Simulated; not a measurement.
**CH3Cl3GeS: molecular dynamics (part 1 of 2)**

- system: CH3Cl3GeS
- method: RKS BLYP-d3bjatm/def2-SVP

The geometry comes from this level: PBE0-D4/def2-TZVP. Figures and captions count atoms from 1; the log counts them from 0 in places.

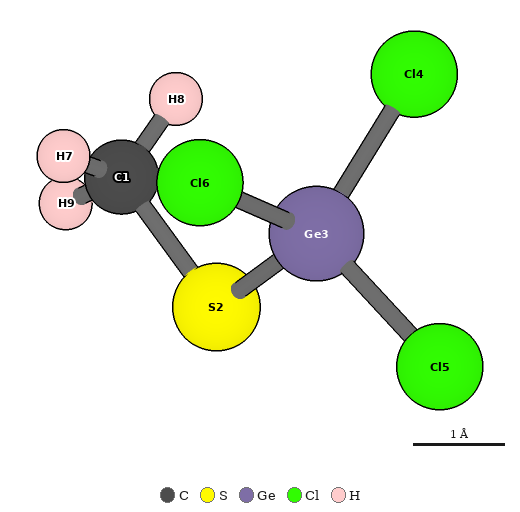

The structure as given in the input (ball-and-stick view, seen at a tilt; atoms are numbered from 1 in the order of the input). Sticks mark near contacts. Bond lengths as drawn: Cl–Ge 2.12 to 2.14 Å, C–H 1.09 Å, C–S 1.82 Å and Ge–S 2.18 Å.

### Input file
```yaml
crystal:
  periodic: [false, false, false]
  atoms:
    - {symbol: C, position_ang: [-0.071656, -1.339842, 0.890086]}
    - {symbol: S, position_ang: [1.265194, -0.638669, -0.119435]}
    - {symbol: Ge, position_ang: [0.233516, 1.142432, -0.833220]}
    - {symbol: Cl, position_ang: [-1.533021, 0.659664, -1.934122]}
    - {symbol: Cl, position_ang: [1.554371, 2.236585, -2.084715]}
    - {symbol: Cl, position_ang: [-0.406361, 2.396660, 0.774032]}
    - {symbol: H, position_ang: [-0.347113, -0.664011, 1.698371]}
    - {symbol: H, position_ang: [-0.939408, -1.580592, 0.277725]}
    - {symbol: H, position_ang: [0.332979, -2.258530, 1.314179]}
basis:
  gaussian: {orbitals: def2-SVP}
hamiltonian: {xc: {name: BLYP}, dispersion: d3bjatm}
md: {timestep: 2 fs, n_steps: 30, ensemble: nvt_langevin, temperature: 1500, initial_velocities: maxwell_boltzmann, friction: 0.01, seed: 704}
```

Machine: 4 threads of Arm Neoverse V2, 23 GiB of memory available, shared host.

Launch command:
```bash
dft run in.yaml --threads 4 --pin off --events-out ev --progress --plain --max-ram 11315MiB
```

### Log
```
Functional definition: BLYP
  name "BLYP"
  cite "Becke, Phys. Rev. A 38, 3098 (1988) doi:10.1103/PhysRevA.38.3098"
  cite "Lee, Yang & Parr, Phys. Rev. B 37, 785 (1988) doi:10.1103/PhysRevB.37.785"
  parameter beta = 0.0042
  parameter a = 0.04918
  parameter b = 0.132
  parameter c = 0.2533
  parameter d = 0.349
  exchange = b88_x(beta = beta)
  correlation = lyp_c(a = a, b = b, c = c, d = d)
1473 factors; their error is unknown
mean field evaluation 1: about -105982.2471 eV, gradient 5.4e1 eV
mean field evaluation 2: about -105969.9511 eV, gradient 8.6e1 eV
mean field evaluation 4: about -105988.7653 eV, gradient 5.0e0 eV
mean field evaluation 8: about -105988.8381 eV, gradient 2.4e-1 eV
mean field evaluation 16: about -105988.7406 eV, gradient 3.8e-4 eV
mean field -105988.74063802 eV, -3895.0143766984 hartree, gradient 1.4e-5 eV, S^2 0.000000; 0 other end points of the search recorded, 0 dependent functions left out
the calculation of the forces begins
reference -105988.74099342 eV, -3895.0143897592 hartree; 54, 54 occupied and 79, 79 virtual orbitals, 1473 factors
md step     0: t =     0.00 fs  T =  1333.3 K  F+E_penalty+E_count = -105989.55346960 eV  E_kin = 1.551120 eV  (28 SCF iters)
these checks for a lower state are left out or cut short: starts, cluster_reference, orbital_swaps, neighbouring_geometries, increment
1473 factors; their error is unknown
mean field -105988.25860756 eV, -3894.9966624059 hartree, gradient 2.1e-5 eV, S^2 0.000000; 0 other end points of the search recorded, 0 dependent functions left out
the calculation of the forces begins
reference -105988.25895996 eV, -3894.9966753562 hartree; 54, 54 occupied and 79, 79 virtual orbitals, 1473 factors
md step     1: t =     2.00 fs  T =  1150.8 K  F+E_penalty+E_count = -105989.06683245 eV  E_kin = 1.338782 eV  (28 SCF iters, 5 dispersion substeps)
[... from here on the SCF iterations and repeated set-up lines of each step are left out, up to the last step ...]
md step     2: t =     4.00 fs  T =  1349.6 K  F+E_penalty+E_count = -105989.25360663 eV  E_kin = 1.570069 eV  (29 SCF iters, 5 dispersion substeps)
md step     3: t =     6.00 fs  T =   922.1 K  F+E_penalty+E_count = -105988.74255859 eV  E_kin = 1.072743 eV  (29 SCF iters, 5 dispersion substeps)
md step     4: t =     8.00 fs  T =   858.3 K  F+E_penalty+E_count = -105988.63049649 eV  E_kin = 0.998526 eV  (28 SCF iters, 5 dispersion substeps)
md step     5: t =    10.00 fs  T =  1266.0 K  F+E_penalty+E_count = -105989.01397198 eV  E_kin = 1.472773 eV  (29 SCF iters, 5 dispersion substeps)
md step     6: t =    12.00 fs  T =  1371.1 K  F+E_penalty+E_count = -105988.83249285 eV  E_kin = 1.595049 eV  (29 SCF iters, 5 dispersion substeps)
md step     7: t =    14.00 fs  T =  1640.3 K  F+E_penalty+E_count = -105989.19066801 eV  E_kin = 1.908233 eV  (29 SCF iters, 5 dispersion substeps)
md step     8: t =    16.00 fs  T =  1611.0 K  F+E_penalty+E_count = -105989.10401913 eV  E_kin = 1.874122 eV  (29 SCF iters, 5 dispersion substeps)
md step     9: t =    18.00 fs  T =  1499.6 K  F+E_penalty+E_count = -105988.71097407 eV  E_kin = 1.744490 eV  (29 SCF iters, 5 dispersion substeps)
md step    10: t =    20.00 fs  T =  1415.4 K  F+E_penalty+E_count = -105988.81021453 eV  E_kin = 1.646560 eV  (30 SCF iters, 5 dispersion substeps)
md step    11: t =    22.00 fs  T =  1306.4 K  F+E_penalty+E_count = -105988.85856687 eV  E_kin = 1.519755 eV  (29 SCF iters, 5 dispersion substeps)
md step    12: t =    24.00 fs  T =   994.3 K  F+E_penalty+E_count = -105988.51427245 eV  E_kin = 1.156759 eV  (30 SCF iters, 5 dispersion substeps)
md step    13: t =    26.00 fs  T =  1046.1 K  F+E_penalty+E_count = -105988.54121634 eV  E_kin = 1.216927 eV  (30 SCF iters, 5 dispersion substeps)
md step    14: t =    28.00 fs  T =   724.6 K  F+E_penalty+E_count = -105988.14859699 eV  E_kin = 0.842919 eV  (30 SCF iters, 5 dispersion substeps)
md step    15: t =    30.00 fs  T =   798.1 K  F+E_penalty+E_count = -105988.10469173 eV  E_kin = 0.928503 eV  (30 SCF iters, 5 dispersion substeps)
md step    16: t =    32.00 fs  T =  1209.8 K  F+E_penalty+E_count = -105988.43912201 eV  E_kin = 1.407383 eV  (30 SCF iters, 5 dispersion substeps)
md step    17: t =    34.00 fs  T =  1185.5 K  F+E_penalty+E_count = -105988.44292230 eV  E_kin = 1.379181 eV  (30 SCF iters, 5 dispersion substeps)
md step    18: t =    36.00 fs  T =  1529.5 K  F+E_penalty+E_count = -105988.74076779 eV  E_kin = 1.779276 eV  (30 SCF iters, 5 dispersion substeps)
md step    19: t =    38.00 fs  T =  1298.0 K  F+E_penalty+E_count = -105988.28372220 eV  E_kin = 1.510035 eV  (30 SCF iters, 5 dispersion substeps)
md step    20: t =    40.00 fs  T =   789.4 K  F+E_penalty+E_count = -105987.67191705 eV  E_kin = 0.918369 eV  (31 SCF iters, 5 dispersion substeps)
md step    21: t =    42.00 fs  T =   949.3 K  F+E_penalty+E_count = -105987.70340334 eV  E_kin = 1.104317 eV  (31 SCF iters, 5 dispersion substeps)
md step    22: t =    44.00 fs  T =  1077.9 K  F+E_penalty+E_count = -105987.86989699 eV  E_kin = 1.253943 eV  (31 SCF iters, 5 dispersion substeps)
md step    23: t =    46.00 fs  T =  1333.5 K  F+E_penalty+E_count = -105988.15615998 eV  E_kin = 1.551331 eV  (31 SCF iters, 5 dispersion substeps)
md step    24: t =    48.00 fs  T =  1860.2 K  F+E_penalty+E_count = -105988.74830217 eV  E_kin = 2.164047 eV  (29 SCF iters, 5 dispersion substeps)
md step    25: t =    50.00 fs  T =  1856.0 K  F+E_penalty+E_count = -105988.46333229 eV  E_kin = 2.159177 eV  (30 SCF iters, 5 dispersion substeps)
md step    26: t =    52.00 fs  T =  1620.5 K  F+E_penalty+E_count = -105988.18148455 eV  E_kin = 1.885196 eV  (30 SCF iters, 5 dispersion substeps)
md step    27: t =    54.00 fs  T =  1657.3 K  F+E_penalty+E_count = -105988.18107705 eV  E_kin = 1.928039 eV  (30 SCF iters, 5 dispersion substeps)
md step    28: t =    56.00 fs  T =  1535.8 K  F+E_penalty+E_count = -105988.22396796 eV  E_kin = 1.786665 eV  (29 SCF iters, 5 dispersion substeps)
md step    29: t =    58.00 fs  T =  1163.0 K  F+E_penalty+E_count = -105987.97877776 eV  E_kin = 1.352990 eV  (29 SCF iters, 5 dispersion substeps)
these checks for a lower state are left out or cut short: starts, cluster_reference, orbital_swaps, neighbouring_geometries, increment
1473 factors; their error is unknown
mean field -105987.32233837 eV, -3894.9622551477 hartree, gradient 1.5e-5 eV, S^2 0.000000; 0 other end points of the search recorded, 0 dependent functions left out
the calculation of the forces begins
reference -105987.32269734 eV, -3894.9622683395 hartree; 54, 54 occupied and 79, 79 virtual orbitals, 1473 factors
1473 factors; their error is unknown
mean field evaluation 256: about -105987.4046 eV, gradient 2.4e0 eV
mean field -105987.32233837 eV, -3894.9622551477 hartree, gradient 1.5e-5 eV, S^2 0.000000; 1 other end points of the search recorded, 0 dependent functions left out
the calculation of the forces begins
reference -105987.32269734 eV, -3894.9622683395 hartree; 54, 54 occupied and 79, 79 virtual orbitals, 1473 factors
md step    30: t =    60.00 fs  T =  1236.0 K  F+E_penalty+E_count = -105988.09006064 eV  E_kin = 1.437847 eV  (32 SCF iters, 5 dispersion substeps)
```

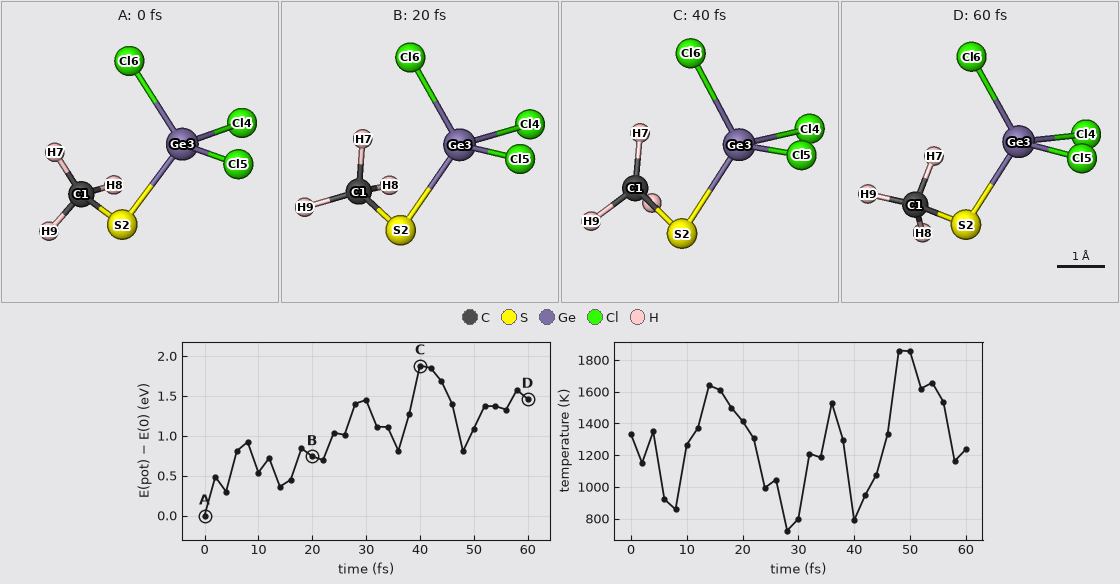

Frames of the molecular dynamics (ball-and-stick, seen at a tilt) above the curves, on which the letters mark them. The trajectory kept here has 31 frames over 60 fs. The temperature starts at 1333 K, ranges from 725 to 1860 K and averages 1319 K over the second half. The potential energy ends 1.463 eV above its first value. After an unweighted best fit of the last frame on the first, the root-mean-square displacement is 0.63 Å, and H8 has moved furthest (1.10 Å).

```
Total energy: -105988.09041960 eV, -3894.9904816125 hartree
Atom 0 at     0.317789    -1.667321     0.814471 Å, force    -5.501464    -1.146257    -0.856527 eV/Å
Atom 1 at     1.198549    -0.849592    -0.419969 Å, force     3.461356    -0.080414    -0.934307 eV/Å
Atom 2 at     0.254099     1.079239    -0.824308 Å, force    -0.157294     1.478895    -0.211801 eV/Å
Atom 3 at    -1.469670     0.452418    -1.997438 Å, force    -0.731152     0.187595     0.225131 eV/Å
Atom 4 at     1.318729     2.285792    -2.300987 Å, force     0.369917    -0.308480    -0.085749 eV/Å
Atom 5 at     0.089509     2.673890     0.743545 Å, force    -0.354171    -0.803513    -0.138555 eV/Å
Atom 6 at    -0.624187    -1.019933     0.853707 Å, force     0.112501    -0.975362    -0.010759 eV/Å
Atom 7 at    -0.096788    -2.706839     0.498682 Å, force     0.587339     1.249808    -0.435735 eV/Å
Atom 8 at     0.352620    -1.869247     1.843662 Å, force     2.212969     0.397729     2.448302 eV/Å
Dipole moment:    -0.108318    -0.472095     0.371196 e Å
```

### Trajectory as extended XYZ (Å, eV, eV/Å), 31 frames, from step=0 to step=30
```
9
Properties=species:S:1:pos:R:3:forces:R:3 step=0 time_fs=0.0 energy=-105989.55347 temperature=1333.3
C    -0.0717   -1.3398    0.8901   -0.0860  -0.0924   0.0958
S     1.2652   -0.6387   -0.1194    0.9085  -0.2937  -0.1908
Ge    0.2335    1.1424   -0.8332    0.0668  -0.0841   0.0258
Cl   -1.5330    0.6597   -1.9341   -0.7332  -0.2391  -0.4466
Cl    1.5544    2.2366   -2.0847    0.5842   0.4432  -0.5274
Cl   -0.4064    2.3967    0.7740   -0.2580   0.4939   0.6957
H    -0.3471   -0.6640    1.6984   -0.1801   0.3461   0.4122
H    -0.9394   -1.5806    0.2777   -0.4740  -0.1084  -0.2932
H     0.3330   -2.2585    1.3142    0.1718  -0.4655   0.2285
9
Properties=species:S:1:pos:R:3:forces:R:3 step=1 time_fs=2.0 energy=-105989.06683 temperature=1150.8
C    -0.0671   -1.3138    0.8761    1.2656   3.6772   1.5510
S     1.2778   -0.6534   -0.1256    0.7275   0.1927  -0.3848
Ge    0.2311    1.1359   -0.8256    0.0199  -0.0326  -0.1655
Cl   -1.5437    0.6579   -1.9463   -0.5044  -0.1838  -0.2560
Cl    1.5412    2.2411   -2.0907    0.5238   0.4007  -0.4711
Cl   -0.3949    2.4125    0.7802   -0.2180   0.3564   0.5824
H    -0.3487   -0.6702    1.7382   -0.2368   0.0639  -0.4488
H    -0.8116   -1.7043    0.3254   -3.6222  -0.8635  -2.4805
H     0.3527   -2.1399    1.2612    2.0446  -3.6110   2.0732
9
Properties=species:S:1:pos:R:3:forces:R:3 step=2 time_fs=4.0 energy=-105989.25361 temperature=1349.6
C    -0.0619   -1.2792    0.8650   -0.2230  -2.1176   0.7403
S     1.2908   -0.6681   -0.1313    0.5620   0.6731  -0.5595
Ge    0.2293    1.1293   -0.8191   -0.0282   0.0772  -0.3956
Cl   -1.5563    0.6522   -1.9592   -0.2606  -0.1216  -0.0572
Cl    1.5299    2.2462   -2.0982    0.4507   0.3524  -0.4082
Cl   -0.3819    2.4313    0.7857   -0.1774   0.2020   0.4558
H    -0.3465   -0.6662    1.7621   -0.3611  -0.0534  -0.8596
H    -0.8168   -1.8840    0.2737   -0.2097   1.3692   0.3310
H     0.4598   -2.1477    1.2832    0.2472  -0.3813   0.7530
9
Properties=species:S:1:pos:R:3:forces:R:3 step=3 time_fs=6.0 energy=-105988.74256 temperature=922.1
C    -0.0579   -1.2559    0.8563    0.2145  -5.5255   0.7708
S     1.3026   -0.6846   -0.1360    0.3857   1.0473  -0.7384
Ge    0.2279    1.1234   -0.8132   -0.0853   0.1401  -0.5918
Cl   -1.5691    0.6443   -1.9720   -0.0362  -0.0628   0.1343
Cl    1.5177    2.2505   -2.1039    0.4092   0.3244  -0.3743
Cl   -0.3669    2.4511    0.7902   -0.1495   0.0555   0.3473
H    -0.3370   -0.6508    1.7597   -0.4500  -0.1106  -0.8605
H    -0.8308   -2.0217    0.2438    1.0768   2.6560   1.4442
H     0.5840   -2.1689    1.3170   -1.3653   1.4758  -0.1317
9
Properties=species:S:1:pos:R:3:forces:R:3 step=4 time_fs=8.0 energy=-105988.63050 temperature=858.3
C    -0.0550   -1.2541    0.8473    0.8548  -5.9406   0.8874
S     1.3129   -0.7023   -0.1408    0.2731   1.3179  -0.9566
Ge    0.2273    1.1163   -0.8091   -0.0961   0.1670  -0.7004
Cl   -1.5777    0.6365   -1.9835    0.1073  -0.0290   0.2781
Cl    1.5022    2.2560   -2.1092    0.3929   0.3006  -0.3578
Cl   -0.3492    2.4693    0.7923   -0.1358  -0.0733   0.2620
H    -0.3277   -0.6389    1.7280   -0.5631   0.0598  -0.4898
H    -0.8114   -2.0482    0.2735    1.0233   2.6281   1.2833
H     0.6547   -2.1446    1.3299   -1.8564   1.5694  -0.2062
9
Properties=species:S:1:pos:R:3:forces:R:3 step=5 time_fs=10.0 energy=-105989.01397 temperature=1266.0
C    -0.0509   -1.2740    0.8429    2.1150  -3.5678   1.3583
S     1.3253   -0.7195   -0.1481    0.1565   1.4715  -1.2076
Ge    0.2278    1.1082   -0.8056   -0.0726   0.1686  -0.7647
Cl   -1.5844    0.6289   -1.9941    0.2235  -0.0059   0.4022
Cl    1.4863    2.2648   -2.1138    0.3642   0.2512  -0.3256
Cl   -0.3282    2.4852    0.7944   -0.1317  -0.1907   0.1899
H    -0.3239   -0.6151    1.6614   -0.7188   0.4587   0.1227
H    -0.7600   -1.9705    0.3483   -0.4927   0.8956  -0.0894
H     0.6627   -2.0554    1.3322   -1.4434   0.5189   0.3141
9
Properties=species:S:1:pos:R:3:forces:R:3 step=6 time_fs=12.0 energy=-105988.83249 temperature=1371.1
C    -0.0394   -1.3059    0.8494    3.9331   2.4032   2.6767
S     1.3386   -0.7368   -0.1561    0.0119   1.4213  -1.3306
Ge    0.2292    1.1002   -0.8022   -0.1228   0.1450  -0.7733
Cl   -1.5927    0.6200   -2.0061    0.3713   0.0251   0.5386
Cl    1.4697    2.2747   -2.1162    0.3471   0.1903  -0.3004
Cl   -0.3056    2.5017    0.7972   -0.1289  -0.3147   0.1096
H    -0.3432   -0.5735    1.5913   -0.5904   0.4972   0.1461
H    -0.7275   -1.8598    0.4175   -4.1159  -2.6359  -2.7433
H     0.6267   -1.9414    1.3673    0.2946  -1.7314   1.6766
9
Properties=species:S:1:pos:R:3:forces:R:3 step=7 time_fs=14.0 energy=-105989.19067 temperature=1640.3
C    -0.0124   -1.3311    0.8684   -1.2326   1.6734  -0.1676
S     1.3507   -0.7524   -0.1639   -0.0775   1.1463  -1.1243
Ge    0.2311    1.0911   -0.8001   -0.2276   0.1660  -0.7718
Cl   -1.5997    0.6091   -2.0198    0.5045   0.0541   0.6579
Cl    1.4500    2.2852   -2.1203    0.3415   0.1158  -0.2761
Cl   -0.2833    2.5167    0.7977   -0.1324  -0.4296   0.0405
H    -0.4015   -0.5212    1.5216   -0.0526   0.0054  -0.1781
H    -0.8438   -1.8556    0.3904   -0.0477  -0.2966  -0.3817
H     0.5943   -1.8942    1.4773    0.9242  -2.4348   2.2012
9
Properties=species:S:1:pos:R:3:forces:R:3 step=8 time_fs=16.0 energy=-105989.10402 temperature=1611.0
C     0.0095   -1.3507    0.8862   -2.3464  -0.1135   0.9358
S     1.3630   -0.7647   -0.1758   -0.2389   0.6811  -0.6619
Ge    0.2331    1.0816   -0.7991   -0.3360   0.2515  -0.7848
Cl   -1.6038    0.5980   -2.0324    0.5974   0.0728   0.7512
Cl    1.4284    2.2962   -2.1266    0.3435   0.0436  -0.2539
Cl   -0.2618    2.5295    0.7968   -0.1389  -0.5345  -0.0164
H    -0.4761   -0.4606    1.4352    0.7264  -0.9151  -0.3463
H    -0.9649   -1.8609    0.3519    2.4962   0.5564   0.9578
H     0.5885   -1.9410    1.6655   -1.1034  -0.0423  -0.5817
9
Properties=species:S:1:pos:R:3:forces:R:3 step=9 time_fs=18.0 energy=-105988.71097 temperature=1499.6
C     0.0205   -1.3718    0.9042   -2.6406   0.0138   1.4959
S     1.3770   -0.7747   -0.1922   -0.3897   0.2263  -0.1809
Ge    0.2359    1.0714   -0.7995   -0.4434   0.3710  -0.7521
Cl   -1.6099    0.5883   -2.0425    0.6811   0.0845   0.8346
Cl    1.4056    2.3060   -2.1336    0.3554  -0.0097  -0.2493
Cl   -0.2416    2.5416    0.7981   -0.1365  -0.6544  -0.0973
H    -0.5228   -0.4159    1.3261    1.1730  -1.4243   0.0351
H    -0.9964   -1.8343    0.3395    2.8889   0.2579   1.1440
H     0.5300   -1.9900    1.8322   -1.4882   1.1349  -2.2302
```

The run behind this (9 atoms in its input) took 61 s of wall time on 4 threads of Arm Neoverse V2. The machine was shared, and the program was a development build.
